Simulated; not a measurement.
# Fe: which magnetic order is lowest

Does Fe prefer parallel or opposed moments?

Program: an electronic-structure code. Level of theory: PBE; plane-wave spin-polarised DFT, collinear, PAW, self-consistent single point; PAW set soft_1. Results are calculated unless marked as measured.

The database entry behind the starting cell differs from later determinations by our own check (an axis about 0.7 % long against later determinations), so it need not match the best structure at ambient conditions.

## (1) The structure

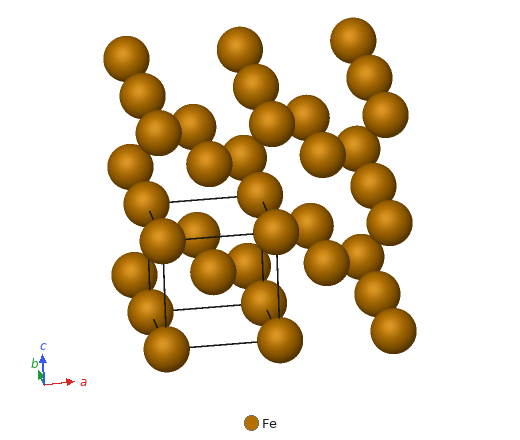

The cell as given, slightly off an axis (iron orange). 2×2×2 cells are drawn. This picture shows the conventional cell, with its axes. Some periodic images of atoms are drawn too.

## (2) Start 1: ferro +

The density is converged from the given moments; the state reached depends on that start.

All moments start parallel, the simplest order.

Contents of input.yaml:

```yaml
crystal:
  lattice:
    - [-1.443, 1.443, 1.443]
    - [1.443, -1.443, 1.443]
    - [1.443, 1.443, -1.443]
  atoms:
    - { symbol: Fe, position: [0.0, 0.0, 0.0], spin: 2.8 }
magnetization:
  spin_polarized: true
kpoints:
  mp_grid: { grid: [14, 14, 14] }
hamiltonian:
  xc: pbe
  pseudopotentials: { kind: paw, paw: { folder: soft_1 } }
scf:
  occupations: { method: fermi_dirac, width: 0.05 }
  lower_state_search: "off"
checkpoint:
  write: ground.run
  compress: false
  write_wavefunctions: false
  write_every: 100000
```

Started as:

```
dft run input.yaml --threads 4 --pin off --max-ram 8192MiB --backend cpu --events-out ev --progress --plain --runs-dir out
```

Numbers of over 12 decimals in the logs are rounded to 6 here.

The program printed:

```text
Engine: dft, x86_64-unknown-linux-gnu
Pseudopotentials: kind: paw
Pseudopotential: Fe, paw, valence charge 16, recommended cutoff 420 eV (normal), soft_1/Fe.paw
Functional definition: PBE
  parameter kappa = 0.804
  parameter beta = 0.066725
  exchange = pbe_x(kappa = kappa, mu = beta*pi^2/3)
  correlation = pbe_c(beta = beta)
Crystal: 1 atoms, lattice volume = 12.019 Å³
Basis set: ecut = 420 eV, 225 PW (Γ)
Bands: 14, of which v1, the nominal top of the filled ones, is band 8 counted from 1 (7 counted from 0)
Symmetry: 48 space group operations
Space group: Im-3m (ITA 229), of the structure as read, at distance tolerance 2.3e-5 Å
Magnetic group: BNS 229.140 (UNI 1642), of the structure as read, at distance tolerance 2.3e-5 Å
k-points: 104 of 2744
Non-local potential: Fe, projectors of the file, l = 0: 3, l = 1: 2, l = 2: 3, l = 3: 1
PAW form: soft (Blöchl's): semilocal exchange-correlation on the pseudo side does not see the compensation charge
PAW one-centre angular grid: Fe, 590 points (default); XC on 64 Gauss nodes
Initial density: superposition of atomic densities (chi_scale 0.1, normalization cell)
Starting moments: Σ|m| = 2.8 μB on 1 of 1 site
Initial wavefunctions: pseudopotential atomic-orbital guess
Functional: x = pbe(κ = 0.804, μ = 0.219515), c = pbe(β = 0.066725)
iter 1 solved again at ethr=1.18e-3 eV; its pass at ethr=3.10e-3 eV (dr2=1.90e-1 eV) is discarded
SCF iter   1: F=—  HF=-4480.301795 eV  |F-HF|=—  |Δ(HF+E_count)|=         —  Δρ=4.77e-2 (↑4.77e-2 ↓2.90e-2)  dr2=1.90e-1  dr2_m=1.05e-1  M=2.403 μB ∫|m|=2.423 μB  β_m=0.30  ethr=1.18e-3  ⟨swp⟩=1.0  Hψ=18474  notcnv=0
preconditioner: auto → none  [metal: Δε(μ)=0.009 eV  Ē_g=14.324 eV  σ=0.050 eV  W_gap=0.05  n_scr=0 (ndim 8)  ℏωp=30.3 eV  f_vac=0.000  D(μ)=1.11/eV (n_scr^D=12)]
SCF iter   2: F=—  HF=-4480.357411 eV  |F-HF|=—  |Δ(HF+E_count)|=   5.56e-2  Δρ=2.20e-2 (↑1.58e-2 ↓2.20e-2)  dr2=3.15e-3  dr2_m=3.69e-2  M=2.420 μB ∫|m|=2.459 μB  β_m=0.30  ethr=1.18e-3  ⟨swp⟩=2.6  Hψ=4921  notcnv=0
SCF iter   3: F=—  HF=-4480.402868 eV  |F-HF|=—  |Δ(HF+E_count)|=   4.55e-2  Δρ=1.70e-2 (↑1.62e-2 ↓1.70e-2)  dr2=5.69e-3  dr2_m=2.71e-2  M=2.380 μB ∫|m|=2.437 μB  β_m=0.30  ethr=1.97e-5  ⟨swp⟩=2.4  Hψ=6357  notcnv=0  defer=65
SCF iter   4: F=—  HF=-4480.429545 eV  |F-HF|=—  |Δ(HF+E_count)|=   2.67e-2  Δρ=1.28e-2 (↑1.14e-2 ↓1.28e-2)  dr2=2.74e-3  dr2_m=1.53e-2  M=2.366 μB ∫|m|=2.437 μB  β_m=0.30  ethr=1.97e-5  ⟨swp⟩=2.1  Hψ=5434  notcnv=0  defer=84
SCF iter   5: F=—  HF=-4480.445850 eV  |F-HF|=—  |Δ(HF+E_count)|=   1.63e-2  Δρ=1.01e-2 (↑9.43e-3 ↓1.01e-2)  dr2=1.20e-4  dr2_m=1.04e-2  M=2.344 μB ∫|m|=2.427 μB  β_m=0.30  ethr=1.71e-5  ⟨swp⟩=2.0  Hψ=4332  notcnv=0  defer=89
SCF iter   6: F=—  HF=-4480.455953 eV  |F-HF|=—  |Δ(HF+E_count)|=   1.01e-2  Δρ=7.94e-3 (↑7.69e-3 ↓7.94e-3)  dr2=8.66e-5  dr2_m=6.69e-3  M=2.330 μB ∫|m|=2.422 μB  β_m=0.30  ethr=7.49e-7  ⟨swp⟩=2.0  Hψ=4879  notcnv=0  defer=94
SCF iter   7: F=—  HF=-4480.461793 eV  |F-HF|=—  |Δ(HF+E_count)|=   5.84e-3  Δρ=6.51e-3 (↑6.51e-3 ↓6.43e-3)  dr2=3.51e-5  dr2_m=4.60e-3  M=2.316 μB ∫|m|=2.415 μB  β_m=0.30  ethr=5.41e-7  ⟨swp⟩=2.0  Hψ=4508  notcnv=0  defer=94
SCF iter   8: F=—  HF=-4480.465341 eV  |F-HF|=—  |Δ(HF+E_count)|=   3.55e-3  Δρ=5.37e-3 (↑5.37e-3 ↓5.24e-3)  dr2=4.03e-5  dr2_m=3.08e-3  M=2.305 μB ∫|m|=2.410 μB  β_m=0.30  ethr=2.19e-7  ⟨swp⟩=2.0  Hψ=4623  notcnv=0  defer=94
Mixer restart at iter 8: flushing history
spin-set hold released at iteration 8 (site moments contracting): the magnetisation degrees of freedom join the quasi-Newton model from the next iteration; the mixer history was flushed
SCF iter   9: F=—  HF=-4480.467472 eV  |F-HF|=—  |Δ(HF+E_count)|=   2.13e-3  Δρ=4.37e-3 (↑4.24e-3 ↓4.37e-3)  dr2=9.59e-6  dr2_m=2.04e-3  M=2.297 μB ∫|m|=2.407 μB  β_m=0.58  ethr=2.19e-7  ⟨swp⟩=2.5  Hψ=4592  notcnv=0  defer=94
SCF iter  10: F=—  HF=-4480.470953 eV  |F-HF|=—  |Δ(HF+E_count)|=   3.48e-3  Δρ=2.89e-3 (↑2.89e-3 ↓9.51e-4)  dr2=5.21e-4  dr2_m=3.30e-4  M=2.264 μB ∫|m|=2.388 μB  β_m=0.61  ethr=5.99e-8  ⟨swp⟩=3.7  Hψ=7066  notcnv=0  defer=98
SCF iter  11: F=—  HF=-4480.470925 eV  |F-HF|=—  |Δ(HF+E_count)|=   2.85e-5  Δρ=9.52e-4 (↑2.72e-4 ↓9.52e-4)  dr2=5.61e-5  dr2_m=3.47e-5  M=2.260 μB ∫|m|=2.387 μB  β_m=0.76  ethr=5.99e-8  ⟨swp⟩=2.6  Hψ=5416  notcnv=0  defer=98
SCF iter  12: F=—  HF=-4480.470969 eV  |F-HF|=—  |Δ(HF+E_count)|=   4.48e-5  Δρ=4.32e-4 (↑4.32e-4 ↓2.54e-4)  dr2=2.74e-6  dr2_m=1.29e-5  M=2.255 μB ∫|m|=2.380 μB  β_m=0.88  ethr=5.99e-8  ⟨swp⟩=2.0  Hψ=4403  notcnv=0  defer=98
SCF iter  13: F=—  HF=-4480.470978 eV  |F-HF|=—  |Δ(HF+E_count)|=   8.40e-6  Δρ=7.41e-5 (↑7.41e-5 ↓5.26e-5)  dr2=1.20e-7  dr2_m=4.05e-7  M=2.253 μB ∫|m|=2.377 μB  β_m=0.94  ethr=1.71e-8  ⟨swp⟩=2.3  Hψ=3897  notcnv=0  defer=98
SCF iter  14: F=-4480.470978 eV  HF=-4480.470978 eV  |F-HF|=8.36e-10  |Δ(HF+E_count)|=   6.45e-7  Δρ=3.86e-6 (↑3.86e-6 ↓3.00e-6)  dr2=1.78e-9  dr2_m=7.02e-10  M=2.254 μB ∫|m|=2.377 μB  ethr=6.25e-10  ⟨swp⟩=2.8  Hψ=5699  notcnv=0
SCF 1 converged in 14 iterations: F = -4480.470978 eV  dr2 = 1.78e-9
  greatest PAW one-centre occupation: 1.001 electrons in one spin orbital (limit 2), on the Fe atom at site 0 (counted from 0), in its partial waves of l = 1
SCF converged after 14 iterations
Magnetization: 2.2536 μB (9.1268 up, 6.8732 down)
Absolute magnetization: 2.3773 μB (∫|ρ↑−ρ↓|, with the PAW one-centre terms)
Spin contamination: 0.0415 ħ² per cell (⟨S²⟩ above its minimum at these occupations)
Per-site moments (μB) at R_I (Å): [(2.305850, 1.030982)]
Free energy (F): -4480.470978 eV
Harris-Foulkes:  -4480.470978 eV  (|F-HF|=8.36e-10)
Internal energy: -4480.462969 eV  (E = F + TS)
E sigma→0 (E₀):  -4480.466974 eV
Entropy (-TS):   -0.008009 eV (-8.009 meV/atom)
Fermi energy:    17.135273 eV
--- Per-component energies (eV) ---
  E_band       = -231.588572
  E_kinetic    = 329.140719
  E_local      = -2182.027637  (includes V_loc(G=0)·N_el)
  E_nonlocal   = 289.456901
  E_hartree    = 899.128268
  E_xc         = -110.164149
  E_vxc        = -141.477531  (∫ρ·V_xc dr)
  E_paw        = -1381.786073  (= ΣΔE_a)
  E_vpaw       = -324.939038  (= ΣTr[D̂ρ^β])
  E_aug_tail   = -0.001036  (compensation charges beyond the density's cutoff)
  E_ewald      = -2324.209962
  E_smearing   = -0.008009  (= −TS)
  E_closure    = 0.000000  (closes the sum)
  Σ components = -4480.470978   (vs F -4480.470978, Δ=0.00e0)
```

Run time: 1.7 s. Hardware: 4 threads of Intel Xeon at 2.70GHz, shared host; peak memory 0.27 GiB; 4.7 s of CPU time.

In the SCF lines HF is the Harris–Foulkes energy and dr2 the Hartree energy of the density residual, in eV; the loop may stop once dr2 is under the threshold and the program's other checks hold. Hψ counts applications of the Hamiltonian.

Site moment by atom:

```csv
atom,site moment (μB)
Fe1,2.31
```

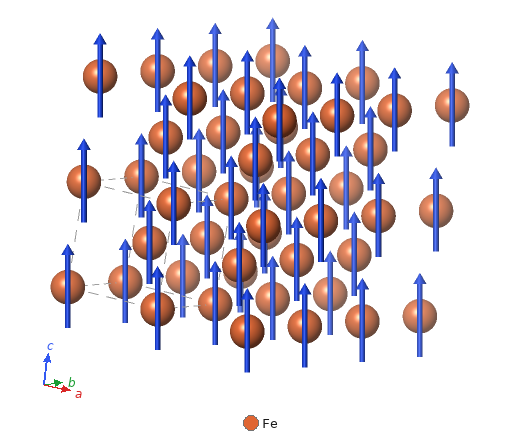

Site moment as arrows, the longest 2.31 μB. Up and down stand for the sign. Arrows give size and sign along the axis of quantisation, drawn up and down the page. 2×3×2 conventional cells are drawn. Some periodic images of atoms are drawn too.

The run ends ferromagnetic, with moments up to 2.31 μB.

## (3) Start 2: antiferro q=(0,0,1/2) +−

Wavevectors q are in fractions of the reciprocal vectors of the first cell as typed.

Opposed moments come next; the k mesh has the same density, so that energies compare.

The cell is doubled to 2 atoms to hold this order.

input.yaml, the sections that differ from step 2:

```yaml
crystal:
  lattice:
    - [-1.443, 1.443, 1.443]
    - [1.443, -1.443, 1.443]
    - [2.886, 2.886, -2.886]
  atoms:
    - { symbol: Fe, position: [0.0, 0.0, 0.0], spin: 2.8 }
    - { symbol: Fe, position: [0.0, 0.0, 0.5], spin: -2.8 }
kpoints:
  mp_grid: { grid: [14, 14, 7] }
# magnetization, hamiltonian, scf, checkpoint: as in step 2
```

The program printed:

```text
[...]
Crystal: 2 atoms, lattice volume = 24.037 Å³
Basis set: ecut = 420 eV, 459 PW (Γ)
Bands: 23, of which v1, the nominal top of the filled ones, is band 16 counted from 1 (15 counted from 0)
Symmetry: 8 space group operations
[...]
k-points: 228 of 1372
[...]
Starting moments: Σ|m| = 5.6 μB on 2 of 2 sites
Starting magnetic order: antiferromagnet; a translation exchanges its spin sublattices: spin-degenerate at every k-point
[...]
SCF iter  18: F=-8960.508528 eV  HF=-8960.508528 eV  |F-HF|=1.97e-9  |Δ(HF+E_count)|=   4.89e-8  Δρ=4.98e-6 (↑4.98e-6 ↓4.98e-6)  dr2=3.23e-9  dr2_m=3.43e-9  M=0.000 μB ∫|m|=4.353 μB  ethr=3.13e-10  ⟨swp⟩=1.0  Hψ=14391  notcnv=0
SCF 1 converged in 18 iterations: F = -8960.508528 eV  dr2 = 3.23e-9
[...]
SCF converged after 18 iterations
Magnetization: 0.0000 μB (16.0000 up, 16.0000 down)
Absolute magnetization: 4.3533 μB (∫|ρ↑−ρ↓|, with the PAW one-centre terms)
[...]
Per-site moments (μB) at R_I (Å): [(2.106915, 1.030982), (-2.106915, 1.030982)]
Free energy (F): -8960.508528 eV
[...]
Internal energy: -8960.481635 eV  (E = F + TS)
E sigma→0 (E₀):  -8960.495081 eV
Entropy (-TS):   -0.026893 eV (-13.446 meV/atom)
Fermi energy:    17.488260 eV
[...]
```

It took 4.6 s on 4 threads; peak memory 0.44 GiB; 16 s of CPU time.

Site moment by atom:

```csv
atom,site moment (μB)
Fe1,2.11
Fe2,-2.11
```

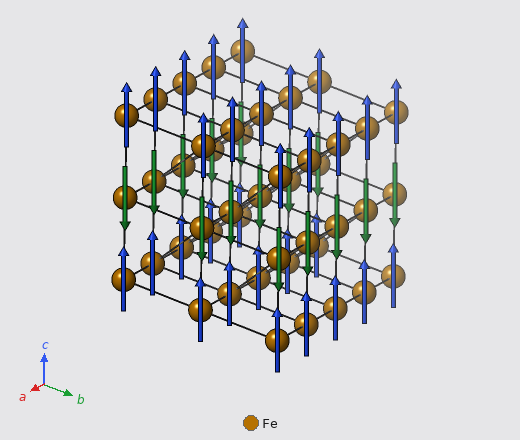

Site moment as arrows, the longest 2.11 μB. Up and down stand for the sign. Arrows give size and sign along the axis of quantisation, drawn up and down the page. The two directions have two colours. 4×2×1 cells are drawn. Some periodic images of atoms are drawn too.

The run ends antiferromagnetic, with moments up to 2.11 μB, 217 meV an atom above the first run in free energy.

## (4) Start 3: antiferro q=(1/2,1/2,1/2) +−

The density is converged from the given moments; the state reached depends on that start.

The cell is doubled to 2 atoms to hold this order.

This run holds the same structure in another cell (a 2.499 → 4.999 Å, b 2.499 → 2.886 Å, c 4.999 → 2.886 Å, α 109.5 → 90.0°, β 109.5 → 54.7°, γ 109.5 → 54.7°).

input.yaml, the sections that differ from step 3:

```yaml
crystal:
  lattice:
    - [-2.886, 2.886, 2.886]
    - [0.0, 0.0, 2.886]
    - [0.0, 2.886, 0.0]
  atoms:
    - { symbol: Fe, position: [0.0, 0.0, 0.0], spin: 2.8 }
    - { symbol: Fe, position: [0.5, 0.0, 0.0], spin: -2.8 }
kpoints:
  mp_grid: { grid: [7, 14, 14] }
# magnetization, hamiltonian, scf, checkpoint: as in step 3
```

The program printed:

```text
[...]
Crystal: 2 atoms, lattice volume = 24.037 Å³
Basis set: ecut = 420 eV, 461 PW (Γ)
Bands: 23, of which v1, the nominal top of the filled ones, is band 16 counted from 1 (15 counted from 0)
[... 1 set-up line left out ...]
[...]
k-points: 60 of 1372
[...]
Starting moments: Σ|m| = 5.6 μB on 2 of 2 sites
[...]
SCF iter  22: F=-8960.022434 eV  HF=-8960.022434 eV  |F-HF|=1.22e-9  |Δ(HF+E_count)|=   9.84e-8  Δρ=5.88e-6 (↑5.88e-6 ↓5.88e-6)  dr2=3.19e-9  dr2_m=4.49e-9  M=0.000 μB ∫|m|=3.699 μB  ethr=3.13e-10  ⟨swp⟩=1.6  Hψ=3629  notcnv=0
SCF 1 converged in 22 iterations: F = -8960.022434 eV  dr2 = 3.19e-9
[...]
SCF converged after 22 iterations
Magnetization: 0.0000 μB (16.0000 up, 16.0000 down)
Absolute magnetization: 3.6992 μB (∫|ρ↑−ρ↓|, with the PAW one-centre terms)
[...]
Per-site moments (μB) at R_I (Å): [(1.779710, 1.030982), (-1.779710, 1.030982)]
Free energy (F): -8960.022434 eV
[...]
Internal energy: -8959.977738 eV  (E = F + TS)
E sigma→0 (E₀):  -8960.000086 eV
Entropy (-TS):   -0.044695 eV (-22.348 meV/atom)
Fermi energy:    17.501403 eV
[...]
```

Wall time 2.1 s (4 threads); peak memory 0.32 GiB; 6.3 s of CPU time.

Site moment by atom:

```csv
atom,site moment (μB)
Fe1,1.78
Fe2,-1.78
```

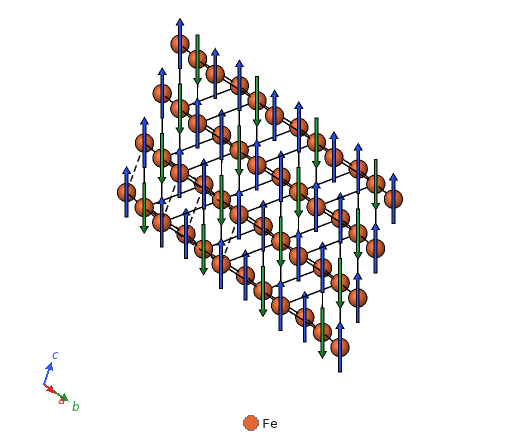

Site moment as arrows, the longest 1.78 μB. Up and down stand for the sign. Arrows give size and sign along the axis of quantisation, drawn up and down the page. The two directions have two colours. 1×3×3 cells are drawn. Some periodic images of atoms are drawn too.

The run ends antiferromagnetic, with moments up to 1.78 μB, 460 meV an atom above the first run in free energy.

## (5) Energies of the orders

Lowest of the starts tried; no proof of the ground state. Ranking, by row:

| typed order | final state | order kept | energy over the lowest (meV an atom) | energy (meV a magnetic atom) | largest moment (μB) | net moment (μB a cell) | atoms |
| --- | --- | --- | --- | --- | --- | --- | --- |
| ferro + | ferromagnetic | yes | 0 | 0 | 2.306 | 2.254 | 1 |
| antiferro q=(0,0,1/2) +- | antiferromagnetic | yes | 216.7 | 216.7 | 2.107 | 0 | 2 |
| antiferro q=(1/2,1/2,1/2) +- | antiferromagnetic | yes | 459.8 | 459.8 | 1.78 | 0 | 2 |

## (6) Check by the couplings

Couplings from a run on the lowest state (constrained moments), for some of the shells:

| pair | distance (Å) | mean J (meV) | range within the shell (meV) |
| --- | --- | --- | --- |
| Fe–Fe | 2.50 | 10.0 | 0 |
| Fe–Fe | 2.89 | 14.5 | 0 |
| Fe–Fe | 4.08 | -0.127 | 0 |
| Fe–Fe | 4.79 | -2.83 | 0 |
| Fe–Fe | 5.00 | 1.06 | 0 |
| Fe–Fe | 5.77 | -0.217 | 0 |
| Fe–Fe | 6.29 | -0.00495 | 0 |
| Fe–Fe | 6.45 | -0.00982 | 0 |
| Fe–Fe | 7.50 | 0.942 | 2.1 |
| Fe–Fe | 10.00 | -1.65 | 0 |

With E = −Σ J e·e over ordered pairs, summed pair by pair out to 10.31 Å, the orders cost (meV a magnetic atom):

| typed order | self-consistent | from the couplings |
| --- | --- | --- |
| ferro + | 0.0 | 0.0 |
| antiferro q=(0,0,1/2) +- | 216.7 | 146.9 |
| antiferro q=(1/2,1/2,1/2) +- | 459.8 | 91.8 |

## (7) Outcome

```
lowest state found                : ferromagnetic (typed ferro +)
largest site moment in that state : 2.31 μB
net moment a cell in that state   : 2.25 μB
next state                        : antiferromagnetic, 217 meV a magnetic atom higher
```

What this shows: Of the runs that finished, the ferromagnetic state from the start «ferro +» lies lowest, with moments up to 2.31 μB, 217 meV a magnetic atom below the next, an antiferromagnetic state. The couplings rank the orders otherwise than the self-consistent runs; why was not tested.

**Limits.** Only free energies at a smearing of 0.05 eV are compared; with states at the Fermi level the differences shift at zero width. Only the starts of this study were tried, which is no proof of the ground state: further patterns and wavevectors are not in the ranking. The cell is a database entry; whether it is the phase that this substance takes at low temperature was not checked, so the results belong to this structure alone. The program's own search for lower states was off in the run that this rests on.

[Logs and program files are shortened in this print: banners, set-up blocks, solver, clock and traceback lines can be left out without a mark of their own.]

[Logs are printed without paths, hosts, clocks, repeated set-up lines and the standing remarks that a program may print on its own settings, such as how far it seeks lower states.]

[Hosts, paths, dates, database ids (printed as entryN), source tags and the programs' standing remarks are cut or masked in the printed files.]

[Where a cell is said to come from a database of computed structures, the database is the Materials Project.]
